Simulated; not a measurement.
## Single-point calculation of Ta$_{3}$O$_{8}$ (charge −1) (part 1 of 3)

The run: single-point calculation of Ta$_{3}$O$_{8}$ (defect cell, 55 atoms in the cell, total charge −1). Method and program: DFT PBE, scalar-relativistic, plane waves, PAW, spin-polarised.

The structure derives from a Materials Project entry.

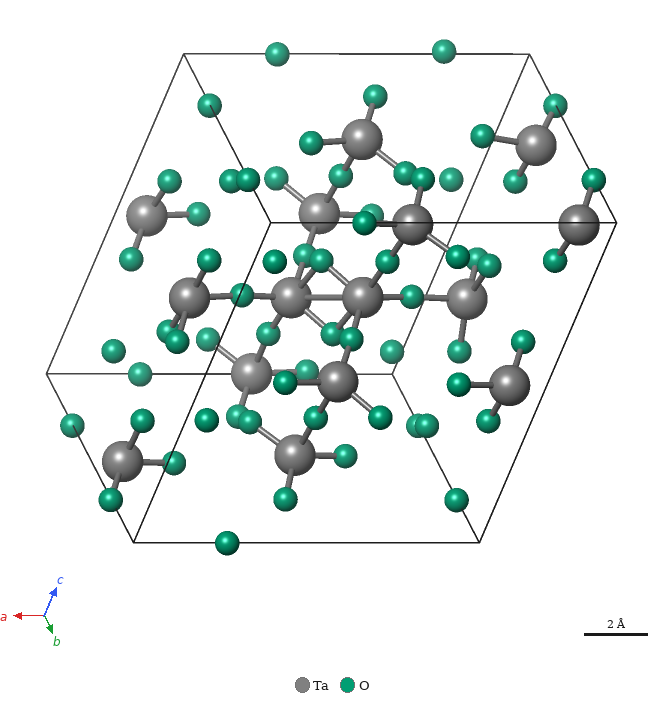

*The input geometry (ball-and-stick view of the cell of the calculation, seen at an oblique angle). An atom can appear more than once, as a periodic image.*

The input
```yaml
crystal:
  lattice:
    - [-8.837244, -6.653524, 0.0]
    - [8.837244, -6.653524, 0.0]
    - [0.485456, 6.653524, 8.919466]
  atoms:
    - { symbol: Ta, position: [0.4627438548, 0.1150513728, 0.5619305889] }
    - { symbol: Ta, position: [0.461827898, 0.1193478576, 0.0636589063] }
    - { symbol: Ta, position: [0.9559387825, 0.1096783864, 0.5517292958] }
    - { symbol: Ta, position: [0.9560157498, 0.6182449526, 0.0522467748] }
    - { symbol: Ta, position: [0.4601333202, 0.6077654782, 0.5596661761] }
    - { symbol: Ta, position: [0.4623576605, 0.611102592, 0.0686121004] }
    - { symbol: Ta, position: [0.9676326149, 0.6230720497, 0.5655948967] }
    - { symbol: Ta, position: [0.0605776122, 0.3991642922, 0.4441955705] }
    - { symbol: Ta, position: [0.5611432847, 0.3972106531, 0.9420320594] }
    - { symbol: Ta, position: [0.5710597132, 0.4000167203, 0.449393998] }
    - { symbol: Ta, position: [0.0544265749, 0.4046210045, 0.928018878] }
    - { symbol: Ta, position: [0.059845512, 0.8960732678, 0.4369337509] }
    - { symbol: Ta, position: [0.532936968, 0.8817491474, 0.9315174788] }
    - { symbol: Ta, position: [0.5605113312, 0.8947643069, 0.4473521904] }
    - { symbol: Ta, position: [0.062131057, 0.9053732866, 0.9431240345] }
    - { symbol: O, position: [-0.0236979995, 0.3090698155, 0.2338606472], spin: 0.69 }
    - { symbol: O, position: [0.5107501284, 0.2526864312, 0.7521114651] }
    - { symbol: O, position: [0.5286478796, 0.2622789032, 0.2633106709] }
    - { symbol: O, position: [0.0023975671, 0.2598731345, 0.7386696277], spin: 0.08 }
    - { symbol: O, position: [0.0117360657, 0.7544020819, 0.2509330846] }
    - { symbol: O, position: [0.4989785963, 0.7504727309, 0.7464082365], spin: 0.07 }
    - { symbol: O, position: [0.512597144, 0.7505446659, 0.2584093185] }
    - { symbol: O, position: [0.0223958392, 0.7645621833, 0.7575631453] }
    - { symbol: O, position: [1.0113028606, 0.2485571924, 0.4889767955] }
    - { symbol: O, position: [0.5106767596, 0.2554264798, 1.0015591569] }
    - { symbol: O, position: [0.5159044845, 0.2553611378, 0.5041716915] }
    - { symbol: O, position: [0.9836457619, 0.2667870214, 0.9788835917], spin: 0.63 }
    - { symbol: O, position: [1.0109392559, 0.7578762205, 0.5000209102] }
    - { symbol: O, position: [0.4976232446, 0.7469612795, 1.0021492498] }
    - { symbol: O, position: [0.508875786, 0.7544373963, 0.505991625] }
    - { symbol: O, position: [1.0155144764, 0.7762347546, 1.0153575644] }
    - { symbol: O, position: [0.9078554225, 0.4539193456, 0.3710505505], spin: 0.19 }
    - { symbol: O, position: [0.4199601371, 0.4543694133, 0.8665030582] }
    - { symbol: O, position: [0.4349589256, 0.4633987261, 0.3690295814] }
    - { symbol: O, position: [0.9284156116, 0.4852394859, 0.8583112468] }
    - { symbol: O, position: [0.9194907406, 0.9561506029, 0.3591314423] }
    - { symbol: O, position: [0.3937927247, 0.9504071921, 0.8668546625] }
    - { symbol: O, position: [0.4195477128, 0.9529178523, 0.3659362928] }
    - { symbol: O, position: [0.9204832322, 0.9584052458, 0.8557555836], spin: 0.57 }
    - { symbol: O, position: [0.0556662958, 0.0597404217, 0.1008268785], spin: 1.18 }
    - { symbol: O, position: [0.6024312213, 0.0542794698, 0.6395365727] }
    - { symbol: O, position: [0.5993274478, 0.05209409, 0.135137882], spin: 0.13 }
    - { symbol: O, position: [0.0942071727, 0.0517682865, 0.6345520014] }
    - { symbol: O, position: [0.0880736116, 0.5477823199, 0.1271226306], spin: 0.08 }
    - { symbol: O, position: [0.5993394122, 0.5508895412, 0.6444006211] }
    - { symbol: O, position: [0.6055276625, 0.5506085523, 0.1399288416] }
    - { symbol: O, position: [0.115309015, 0.5678966673, 0.6376172588] }
    - { symbol: O, position: [0.7294007372, 0.0021599213, -0.0003281023], spin: 0.64 }
    - { symbol: O, position: [0.2593940413, 0.0093427838, 0.4991704672] }
    - { symbol: O, position: [0.2643036174, 0.0309323557, 0.0240134769] }
    - { symbol: O, position: [0.7596541231, 0.0007969613, 0.4999170332] }
    - { symbol: O, position: [0.7566444033, 0.5120952052, -0.0086620568] }
    - { symbol: O, position: [0.2629372609, 0.4849113148, 0.4969020118] }
    - { symbol: O, position: [0.2638407821, 0.4987686867, 0.0064799141] }
    - { symbol: O, position: [0.7709260655, 0.5177218361, 0.5189734912] }
magnetization:
  spin_polarized: true
total_charge: -1
basis:
  ecutwfc: 420
  fft_grid_basis: typed
kpoints:
  mp_grid: { grid: [2, 2, 2] }
hamiltonian:
  xc: pbe
  pseudopotentials: { kind: paw }
scf:
  occupations: { method: gaussian, width: 0.05 }
output:
  forces: true
  stress: false
  eigenvalues: true
  bader: true
  write_density: true
  volumetric_format: npy
  populations: true
```

Run on 8 threads of Arm Neoverse V2, 24 GiB of memory available, shared host.

Launched with:
```bash
dft run input.yaml --threads 8 --pin off --max-ram 16384MiB --backend cpu --events-out ev --progress --plain --runs-dir out
```

Output
```
Engine: dft, aarch64-unknown-linux-gnu
Pseudopotentials: kind: paw
Pseudopotential: Ta, paw, valence charge 13, recommended cutoff 420 eV (normal), Ta.paw
Pseudopotential: O, paw, valence charge 6, recommended cutoff 420 eV (normal), O.paw
Functional definition: PBE
  parameter kappa = 0.804
  parameter beta = 0.06672455060314922
  exchange = pbe_x(kappa = kappa, mu = beta*pi^2/3)
  correlation = pbe_c(beta = beta)
Crystal: 55 atoms, lattice volume = 1048.908 Å³
Basis set: ecut = 420 eV, 20569 PW (Γ), exchange–correlation on 150×150×150 points (8 copies of the dense FFT grid, shifted against one another)
Bands: 276, of which v1, the nominal top of the filled ones, is band 218 counted from 1 (217 counted from 0)
Symmetry: 1 space group operations
Space group: P1 (ITA 1), of the structure as read, at distance tolerance 1.0e-4 Å
Magnetic group: BNS 1.1 (UNI 1), of the structure as read, at distance tolerance 1.0e-4 Å
k-points: 8
Non-local potential: Ta, projectors of the file, l = 0: 3, l = 1: 2, l = 2: 2, l = 3: 1
Non-local potential: O, projectors of the file, l = 0: 2, l = 1: 2, l = 2: 1
PAW form: soft (Blöchl's): semilocal exchange-correlation on the pseudo side does not see the compensation charge
PAW one-centre angular grid: Ta, 590 points (default); XC on 64 Gauss nodes
PAW one-centre angular grid: O, 110 points (default); XC on 64 Gauss nodes
Initial density: superposition of atomic densities (chi_scale 0.1, normalization cell, long waves kept (reshape's long-wave potential 0.51 eV rms))
Starting moments: Σ|m| = 4.26 μB on 10 of 55 sites
Initial wavefunctions: pseudopotential atomic-orbital guess
Functional: x = pbe(κ = 0.804, μ = 0.2195149727645171), c = pbe(β = 0.06672455060314922)
SCF iter   1: F=—  HF=-171718.445782 eV  |F-HF|=—  |Δ(HF+E_count)|=         —  Δρ=3.65e-2 (↑3.50e-2 ↓3.65e-2)  dr2=6.82e1  dr2_m=6.89e-1  M=2.975 μB ∫|m|=3.788 μB  β_m=0.30  ethr=3.10e-3  ⟨swp⟩=6.0  Hψ=14987  notcnv=0  defer=286
Mixer restart at iter 1: flushing history
preconditioner: auto → none  [metal: Δε(μ)=0.002 eV  Ē_g=11.382 eV  σ=0.050 eV  W_gap=0.02  n_scr=228 (ndim 8)  ℏωp=20.4 eV  f_vac=0.216  D(μ)=19.69/eV (n_scr^D=114)  sad-step TF]
SCF iter   2: F=—  HF=-171711.152381 eV  |F-HF|=—  |Δ(HF+E_count)|=    7.29e0  Δρ=2.39e-2 (↑1.98e-2 ↓2.39e-2)  dr2=2.73e1  dr2_m=4.95e-1  M=3.589 μB ∫|m|=4.240 μB  β_m=0.48  ethr=3.10e-3  ⟨swp⟩=2.4  Hψ=7192  notcnv=0  defer=813
SCF iter   3: F=—  HF=-171712.947659 eV  |F-HF|=—  |Δ(HF+E_count)|=    1.80e0  Δρ=1.22e-2 (↑9.32e-3 ↓1.22e-2)  dr2=4.70e0  dr2_m=2.57e-1  M=4.000 μB ∫|m|=4.516 μB  β_m=0.48  ethr=3.10e-3  ⟨swp⟩=3.0  Hψ=7579  notcnv=0  defer=819
SCF iter   4: F=—  HF=-171715.041317 eV  |F-HF|=—  |Δ(HF+E_count)|=    2.09e0  Δρ=8.75e-3 (↑6.96e-3 ↓8.75e-3)  dr2=2.62e0  dr2_m=6.34e-2  M=4.000 μB ∫|m|=4.524 μB  β_m=0.42  ethr=1.08e-3  ⟨swp⟩=3.0  Hψ=7275  notcnv=0  defer=810
SCF iter   5: F=—  HF=-171715.109650 eV  |F-HF|=—  |Δ(HF+E_count)|=   6.83e-2  Δρ=4.24e-3 (↑3.15e-3 ↓4.24e-3)  dr2=3.68e-1  dr2_m=3.62e-2  M=4.000 μB ∫|m|=4.533 μB  β_m=0.43  ethr=6.01e-4  ⟨swp⟩=2.5  Hψ=6689  notcnv=0  defer=824
SCF iter   6: F=—  HF=-171715.189225 eV  |F-HF|=—  |Δ(HF+E_count)|=   7.96e-2  Δρ=1.80e-3 (↑1.79e-3 ↓1.80e-3)  dr2=1.09e-1  dr2_m=8.89e-3  M=4.000 μB ∫|m|=4.531 μB  β_m=0.40  ethr=8.43e-5  ⟨swp⟩=2.0  Hψ=6472  notcnv=0  defer=824
SCF iter   7: F=—  HF=-171715.270751 eV  |F-HF|=—  |Δ(HF+E_count)|=   8.15e-2  Δρ=1.09e-3 (↑7.75e-4 ↓1.09e-3)  dr2=1.50e-2  dr2_m=5.13e-3  M=4.000 μB ∫|m|=4.543 μB  β_m=0.41  ethr=2.49e-5  ⟨swp⟩=2.3  Hψ=7112  notcnv=0  defer=810
SCF iter   8: F=—  HF=-171715.276491 eV  |F-HF|=—  |Δ(HF+E_count)|=   5.74e-3  Δρ=7.63e-4 (↑4.81e-4 ↓7.63e-4)  dr2=6.41e-3  dr2_m=2.56e-3  M=4.000 μB ∫|m|=4.546 μB  β_m=0.42  ethr=3.44e-6  ⟨swp⟩=2.0  Hψ=6615  notcnv=0  defer=810
SCF iter   9: F=—  HF=-171715.276483 eV  |F-HF|=—  |Δ(HF+E_count)|=   8.20e-6  Δρ=3.87e-4 (↑2.48e-4 ↓3.87e-4)  dr2=2.94e-3  dr2_m=5.69e-4  M=4.000 μB ∫|m|=4.549 μB  β_m=0.37  ethr=1.47e-6  ⟨swp⟩=2.0  Hψ=6571  notcnv=0  defer=810
SCF iter  10: F=—  HF=-171715.276486 eV  |F-HF|=—  |Δ(HF+E_count)|=   3.43e-6  Δρ=2.55e-4 (↑1.37e-4 ↓2.55e-4)  dr2=8.10e-4  dr2_m=2.74e-4  M=4.000 μB ∫|m|=4.550 μB  β_m=0.33  ethr=6.73e-7  ⟨swp⟩=2.0  Hψ=6370  notcnv=0  defer=810
SCF iter  11: F=—  HF=-171715.276493 eV  |F-HF|=—  |Δ(HF+E_count)|=   6.58e-6  Δρ=9.47e-5 (↑6.76e-5 ↓9.47e-5)  dr2=5.11e-5  dr2_m=4.97e-5  M=4.000 μB ∫|m|=4.551 μB  β_m=0.35  ethr=1.86e-7  ⟨swp⟩=2.0  Hψ=6434  notcnv=0  defer=810
SCF iter  12: F=—  HF=-171715.276526 eV  |F-HF|=—  |Δ(HF+E_count)|=   3.38e-5  Δρ=6.04e-5 (↑4.07e-5 ↓6.04e-5)  dr2=2.20e-5  dr2_m=1.81e-5  M=4.000 μB ∫|m|=4.552 μB  β_m=0.44  ethr=1.17e-8  ⟨swp⟩=2.0  Hψ=6684  notcnv=0  defer=810
SCF iter  13: F=—  HF=-171715.276538 eV  |F-HF|=—  |Δ(HF+E_count)|=   1.15e-5  Δρ=3.56e-5 (↑2.45e-5 ↓3.56e-5)  dr2=1.48e-5  dr2_m=4.47e-6  M=4.000 μB ∫|m|=4.552 μB  β_m=0.44  ethr=5.05e-9  ⟨swp⟩=2.0  Hψ=6742  notcnv=0  defer=810
SCF iter  14: F=—  HF=-171715.276539 eV  |F-HF|=—  |Δ(HF+E_count)|=   5.22e-7  Δρ=1.78e-5 (↑1.14e-5 ↓1.78e-5)  dr2=6.12e-6  dr2_m=9.27e-7  M=4.000 μB ∫|m|=4.553 μB  β_m=0.43  ethr=3.39e-9  ⟨swp⟩=2.0  Hψ=6712  notcnv=0  defer=810
SCF iter  15: F=—  HF=-171715.276539 eV  |F-HF|=—  |Δ(HF+E_count)|=   1.89e-7  Δρ=1.29e-5 (↑5.66e-6 ↓1.29e-5)  dr2=1.14e-6  dr2_m=5.61e-7  M=4.000 μB ∫|m|=4.553 μB  β_m=0.50  ethr=1.40e-9  ⟨swp⟩=2.0  Hψ=6480  notcnv=0  defer=810
SCF iter  16: F=—  HF=-171715.276539 eV  |F-HF|=—  |Δ(HF+E_count)|=   6.04e-7  Δρ=7.10e-6 (↑4.81e-6 ↓7.10e-6)  dr2=8.99e-7  dr2_m=1.57e-7  M=4.000 μB ∫|m|=4.553 μB  β_m=0.47  ethr=2.62e-10  ⟨swp⟩=2.0  Hψ=6716  notcnv=0  defer=810
SCF iter  17: F=—  HF=-171715.276539 eV  |F-HF|=—  |Δ(HF+E_count)|=   1.52e-7  Δρ=4.83e-6 (↑3.12e-6 ↓4.83e-6)  dr2=3.94e-7  dr2_m=6.83e-8  M=4.000 μB ∫|m|=4.553 μB  β_m=0.45  ethr=2.06e-10  ⟨swp⟩=2.0  Hψ=6729  notcnv=0  defer=810
SCF iter  18: F=—  HF=-171715.276540 eV  |F-HF|=—  |Δ(HF+E_count)|=   3.21e-8  Δρ=2.89e-6 (↑1.23e-6 ↓2.89e-6)  dr2=1.00e-7  dr2_m=2.42e-8  M=4.000 μB ∫|m|=4.553 μB  β_m=0.42  ethr=9.04e-11  ⟨swp⟩=2.0  Hψ=6633  notcnv=0  defer=810
SCF iter  19: F=—  HF=-171715.276540 eV  |F-HF|=—  |Δ(HF+E_count)|=   2.40e-8  Δρ=2.48e-6 (↑8.40e-7 ↓2.48e-6)  dr2=1.14e-7  dr2_m=1.51e-8  M=4.000 μB ∫|m|=4.553 μB  β_m=0.33  ethr=2.30e-11  ⟨swp⟩=2.3  Hψ=6606  notcnv=0  defer=810
SCF iter  20: F=—  HF=-171715.276540 eV  |F-HF|=—  |Δ(HF+E_count)|=  2.91e-10  Δρ=8.73e-7 (↑6.24e-7 ↓8.73e-7)  dr2=7.18e-9  dr2_m=2.15e-9  M=4.000 μB ∫|m|=4.553 μB  β_m=0.40  ethr=2.30e-11  ⟨swp⟩=2.0  Hψ=6359  notcnv=0  defer=810
SCF iter  21: F=-171715.276540 eV  HF=-171715.276540 eV  |F-HF|=1.03e-8  |Δ(HF+E_count)|=   4.48e-9  Δρ=1.01e-6 (↑3.33e-7 ↓1.01e-6)  dr2=1.44e-8  dr2_m=2.70e-9  M=4.000 μB ∫|m|=4.553 μB  ethr=1.65e-12  ⟨swp⟩=9.5  Hψ=19840  notcnv=0
SCF 1 converged in 21 iterations: F = -171715.276540 eV  dr2 = 1.44e-8
  greatest PAW one-centre occupation: 1.000 electrons in one spin orbital (limit 2), on the Ta atom at site 14 (counted from 0), in its partial waves of l = 0
```

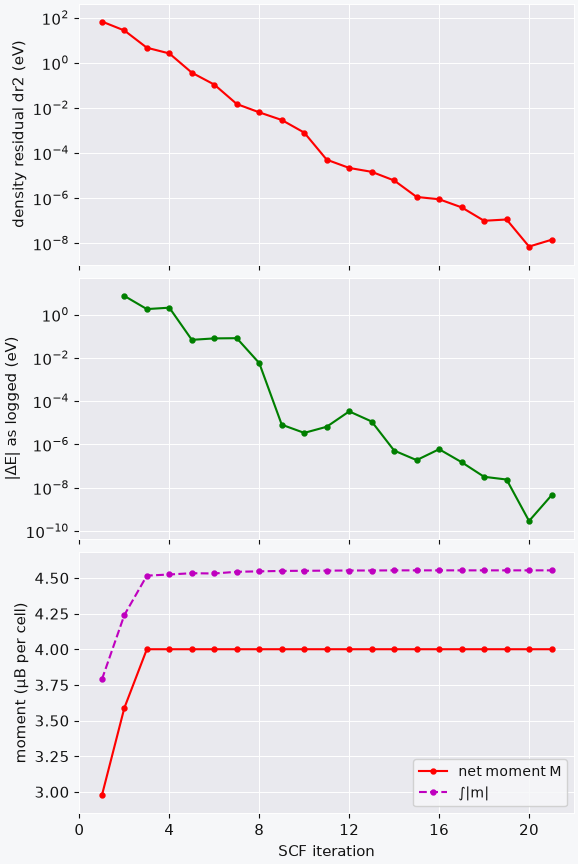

*Convergence of the self-consistent field: density residual dr2, size of the energy change and magnetic moment against the SCF iteration.*

The residual comes down, with one marked jump up, by a factor of about 2, at step 21. The net moment goes from 3.0 to 4.0 μB per cell.

```
SCF converged after 21 iterations
Magnetization: 4.0000 μB (220.0000 up, 216.0000 down)
Absolute magnetization: 4.5551 μB (∫|ρ↑−ρ↓|, with the PAW one-centre terms)
Spin contamination: 0.0453 ħ² per cell (⟨S²⟩ above its minimum at these occupations)
```

Time and hardware: the run behind this (55 atoms in its input) needed 3.7 min of wall time on 8 threads of Arm Neoverse V2. The machine was shared with other jobs. The program was a development build.
